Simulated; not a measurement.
## Run report: CH2F2N2, single-point calculation

System: CH2F2N2.
Method: RKS revPBE-D4/def2-TZVPPD.

The geometry is a complex of two molecules. The geometry comes from this level: PBE0-D4/def2-TZVP.

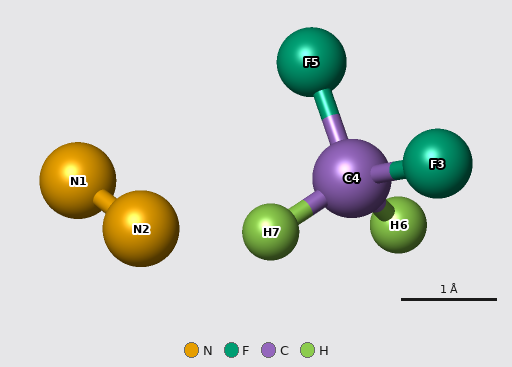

*The structure as given in the input (ball-and-stick view, seen at a tilt; atoms are numbered from 1 in the order of the input).*

Bond lengths as drawn: C–F 1.35 Å, C–H 1.09 Å and N–N 1.09 Å.

### Summary

- outcome: converged
- total energy: −9485.1465 eV
- mean-field energy: −9484.9119 eV
- dispersion energy: −0.2346 eV
- SCF solution under orbital rotations: stable
- hardware: 4 threads of Intel Xeon, 31 GiB of memory available, shared host
- wall time: 0.7 s (CPU time 2.1 s)
- peak memory: 0.44 GiB

### Input file
```yaml
crystal:
  periodic: [false, false, false]
  atoms:
    - {symbol: N, position_ang: [-0.304644, -0.715279, -3.124269]}
    - {symbol: N, position_ang: [-0.226423, -0.009197, -2.298558]}
    - {symbol: F, position_ang: [0.231627, 0.342847, 2.373510]}
    - {symbol: C, position_ang: [0.101078, 0.200650, 1.035801]}
    - {symbol: F, position_ang: [0.080656, -1.119858, 0.744185]}
    - {symbol: H, position_ang: [-0.847675, 0.644765, 0.723690]}
    - {symbol: H, position_ang: [0.965380, 0.656072, 0.545541]}
basis:
  gaussian: {orbitals: "def2-TZVPPD.json"}
hamiltonian: {xc: {name: revPBE}, dispersion: d4}
```

Run as:
```bash
dft run in.yaml --threads 4 --pin off --events-out ev --progress --plain --max-ram 9574MiB
```

### Log
```
Functional definition: revPBE
  name "revPBE"
  cite "Zhang & Yang, Phys. Rev. Lett. 80, 890 (1998) doi:10.1103/PhysRevLett.80.890"
  cite "Perdew, Burke & Ernzerhof, Phys. Rev. Lett. 77, 3865 (1996) doi:10.1103/PhysRevLett.77.3865"
  parameter kappa = 1.245
  parameter beta = 0.06672455060314922
  exchange = pbe_x(kappa = kappa, mu = beta*pi^2/3)
  correlation = pbe_c(beta = beta)
1044 factors; their error is unknown
mean field evaluation 1: about -9481.1628 eV, gradient 4.6e1 eV
mean field evaluation 2: about -9480.0191 eV, gradient 5.3e1 eV
mean field evaluation 4: about -9484.9108 eV, gradient 3.4e0 eV
mean field evaluation 8: about -9484.9329 eV, gradient 1.5e-1 eV
mean field evaluation 16: about -9484.9118 eV, gradient 1.7e-4 eV
mean field -9484.91182552 eV, -348.5640804835 hartree, gradient 4.2e-5 eV, S^2 0.000000; 0 other end points of the search recorded, 0 dependent functions left out
reference -9484.91189321 eV, -348.5640829711 hartree; 20, 20 occupied and 205, 205 virtual orbitals, 1044 factors
Total energy: -9485.14646257 eV, -348.5727032362 hartree
```
